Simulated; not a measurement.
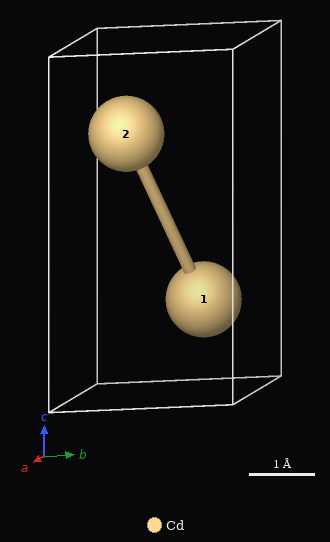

Figure 1. The structure as given in the input (ball-and-stick view of the cell of the calculation, seen slightly off an axis; atoms are numbered from 1 in the order of the input). An atom can appear more than once, as a periodic image. Near neighbours in the periodic cell (some may lie outside the picture): Cd has 12 Cd at 2.98 to 3.29 Å.

**Single-point calculation, with input and output: Cd**

System: Cd (P6₃/mmc, 2 atoms in the cell).
Method: DFT PBEsol, scalar-relativistic, plane waves, PAW, no spin polarisation.

The structure derives from an entry of the Crystallography Open Database. Figures and captions count atoms from 1; the log counts them from 0 in places.

The input:
```yaml
crystal:
  lattice:
    - [2.9788725081, 0.0, 0.0]
    - [-1.489436254, 2.5797792666, 0.0]
    - [0.0, 0.0, 5.61765]
  atoms:
    - { symbol: Cd, position: [0.3333333333, 0.6666666667, 0.25] }
    - { symbol: Cd, position: [0.6666666667, 0.3333333333, 0.75] }
basis:
  ecutwfc: 420
kpoints:
  mp_grid: { grid: [24, 24, 10] }
hamiltonian:
  xc: pbesol
scf:
  occupations: { method: gaussian, width: 0.15 }
output:
  forces: true
  stress: true
  eigenvalues: true
```

Hardware: 1 thread of Arm Neoverse V1, 24 GiB of memory available, shared host.

Run as:
```bash
dft run input.yaml --threads 1 --pin off --max-ram 2560MiB --backend cpu --events-out ev --progress --plain --runs-dir out
```

Log:
```
Engine: dft, aarch64-unknown-linux-gnu
Pseudopotentials: kind: paw
Pseudopotential: Cd, paw, valence charge 20, recommended cutoff 420 eV (normal), Cd.paw
Functional definition: PBEsol
  exchange = pbesol_x
  correlation = pbesol_c
Crystal: 2 atoms, lattice volume = 43.171 Å³
Basis set: ecut = 420 eV, 835 PW (Γ), exchange–correlation on 40×40×80 points (8 copies of the dense FFT grid, shifted against one another)
Bands: 24, of which v1, the nominal top of the filled ones, is band 20 counted from 1 (19 counted from 0)
Symmetry: 24 space group operations
Space group: P63/mmc (ITA 194), of the structure as read, at distance tolerance 3.5e-5 Å
k-points: 366 of 5760
Non-local potential: Cd, projectors of the file, l = 0: 3, l = 1: 2, l = 2: 2, l = 3: 1
PAW form: soft (Blöchl's): semilocal exchange-correlation on the pseudo side does not see the compensation charge
PAW frozen core: Cd, regenerated for the run's functional, and the local potential with it (the file was generated under x = pbe(κ = 0.804, μ = 0.2195149727645171), c = pbe(β = 0.06672455060314922))
PAW one-centre angular grid: Cd, 590 points (default); XC on 64 Gauss nodes
Initial density: superposition of atomic densities (neutral atoms: chi_scale 0, normalization atom), corrected by the library's trained network
Initial wavefunctions: pseudopotential atomic-orbital guess
Functional: x = pbesol(κ = 0.804, μ = 0.12345679012345678), c = pbesol(β = 0.046)
SCF iter   1: F=—  HF=-16368.124097 eV  |F-HF|=—  |Δ(HF+E_count)|=         —  Δρ=5.94e-3  dr2=1.35e-2  ethr=1.77e-3  ⟨swp⟩=5.1  Hψ=32919  notcnv=0
preconditioner: auto → Kerker (q_TF=auto, 2.694 Å⁻¹)  [metal: Δε(μ)=0.025 eV  Ē_g=13.138 eV  σ=0.150 eV  W_gap=0.10  n_scr=22 (ndim 8)  ℏωp=27.7 eV  f_vac=0.000  D(μ)=0.38/eV (n_scr^D=2)]
SCF iter   2: F=—  HF=-16368.120455 eV  |F-HF|=—  |Δ(HF+E_count)|=   3.64e-3  Δρ=1.81e-3  dr2=1.65e-3  ethr=3.37e-5  ⟨swp⟩=2.6  Hψ=17367  notcnv=0
SCF iter   3: F=—  HF=-16368.119907 eV  |F-HF|=—  |Δ(HF+E_count)|=   5.48e-4  Δρ=6.55e-4  dr2=1.78e-4  ethr=4.11e-6  ⟨swp⟩=2.0  Hψ=11946  notcnv=0
SCF iter   4: F=—  HF=-16368.119854 eV  |F-HF|=—  |Δ(HF+E_count)|=   5.35e-5  Δρ=1.39e-4  dr2=7.34e-6  ethr=4.45e-7  ⟨swp⟩=2.2  Hψ=13091  notcnv=0
SCF iter   5: F=—  HF=-16368.119870 eV  |F-HF|=—  |Δ(HF+E_count)|=   1.58e-5  Δρ=3.02e-5  dr2=4.27e-7  ethr=1.83e-8  ⟨swp⟩=2.4  Hψ=12856  notcnv=0
SCF iter   6: F=-16368.119870 eV  HF=-16368.119870 eV  |F-HF|=1.03e-9  |Δ(HF+E_count)|=   4.24e-8  Δρ=4.62e-6  dr2=8.88e-9  ethr=2.50e-10  ⟨swp⟩=5.1  Hψ=35026  notcnv=0
SCF 1 converged in 6 iterations: F = -16368.119870 eV  dr2 = 8.88e-9
  greatest PAW one-centre occupation: 1.000 electrons in one spin orbital (limit 2), on the Cd atom at site 1 (counted from 0), in its partial waves of l = 0
```

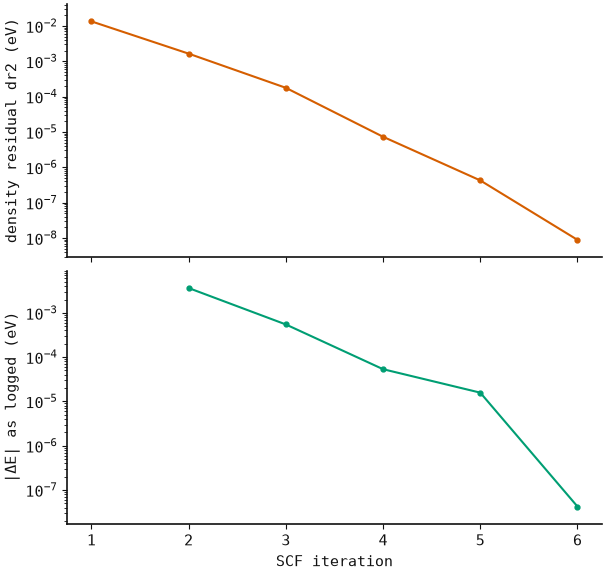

Figure 2. Convergence of the self-consistent field: density residual dr2 and size of the energy change against the SCF iteration. The residual falls at every step.

```
SCF converged after 6 iterations
Free energy (F): -16368.119870 eV
Harris-Foulkes:  -16368.119870 eV  (|F-HF|=1.03e-9)
Internal energy: -16368.115534 eV  (E = F + TS)
E sigma→0 (E₀):  -16368.117702 eV
Entropy (-TS):   -0.004336 eV (-2.168 meV/atom)
Fermi energy:    14.516352 eV
--- Per-component energies (eV) ---
  E_band       = -793.032236
  E_kinetic    = 1009.422080
  E_local      = -5879.892317  (includes V_loc(G=0)·N_el)
  E_nonlocal   = 70.358247
  E_hartree    = 2762.722039
  E_xc         = -351.682360
  E_vxc        = -443.109797  (∫ρ·V_xc dr)
  E_paw        = -8025.097847  (= ΣΔE_a)
  E_vpaw       = -1075.251427  (= ΣTr[D̂ρ^β])
  E_aug_tail   = 0.000027  (compensation charges beyond the density's cutoff)
  E_ewald      = -5954.629322
  E_core_change = 0.683919  (= ΣΔE_core)
  E_smearing   = -0.004336  (= −TS)
  E_closure    = -0.000000  (closes the sum)
  Σ components = -16368.119870   (vs F -16368.119870, Δ=0.00e0)
--- Forces (eV/Å), atoms counted from 1 ---
  atom   1  Cd     0.00000000    -0.00000000     0.00000000
  atom   2  Cd    -0.00000000     0.00000000    -0.00000000
  max |Σ_I F_I| component: 1.85e-17 eV/Å
--- Stress (GPa, compression-positive) ---
       -1.816164       0.000000       0.000000
        0.000000      -1.816164       0.000000
        0.000000       0.000000      -1.071369
  P = ⅓ Tr σ = -1.5679 GPa (-15.679 kbar)
--- Band table (eV; the first three rows and the last of 366) ---
  k-point 0: bands = ["-88.4315", "-88.4304", "-49.5205", "-49.5010", "-49.4835", "-49.4835", "-49.4814", "-49.4814", "4.6836", "4.9522", "5.3304", "5.3304", "5.3822", "5.3822", "5.6358", "5.8614", "5.8614", "6.1160", "6.1160", "11.4514", "11.4871", "24.8295", "28.2411", "29.1764"]
  k-point 1: bands = ["-88.4315", "-88.4304", "-49.5200", "-49.5015", "-49.4834", "-49.4834", "-49.4814", "-49.4814", "4.6901", "4.9455", "5.3298", "5.3298", "5.3795", "5.3795", "5.6961", "5.8696", "5.8696", "6.1113", "6.1113", "10.3907", "12.6451", "24.2036", "28.2493", "29.2146"]
  k-point 2: bands = ["-88.4314", "-88.4305", "-49.5187", "-49.5029", "-49.4833", "-49.4833", "-49.4816", "-49.4816", "4.7089", "4.9262", "5.3289", "5.3289", "5.3720", "5.3720", "5.8767", "5.8925", "5.8925", "6.0971", "6.0971", "9.4140", "13.9128", "22.8657", "28.2619", "29.1701"]
  k-point 365: bands = ["-88.4263", "-88.4263", "-49.5209", "-49.5209", "-49.5196", "-49.5196", "-49.5032", "-49.5032", "5.1558", "5.1558", "5.3333", "5.3333", "5.5317", "5.5317", "5.6428", "5.6428", "6.0946", "6.0946", "15.5458", "15.5458", "16.0165", "16.0165", "16.3545", "16.3545"]
```

Results in brief:

```tsv
quantity	value
outcome	converged
space group (tolerance 0.01 Å)	P6₃/mmc (194)
electrons treated	40
free energy	−16368.1199 eV
Fermi energy	14.516 eV
gap on the k-point mesh	none (metallic)
pressure	−1.57 GPa
largest force (length of the vector)	under 0.001 eV/Å
wall time	17 s
peak memory	0.51 GiB
```
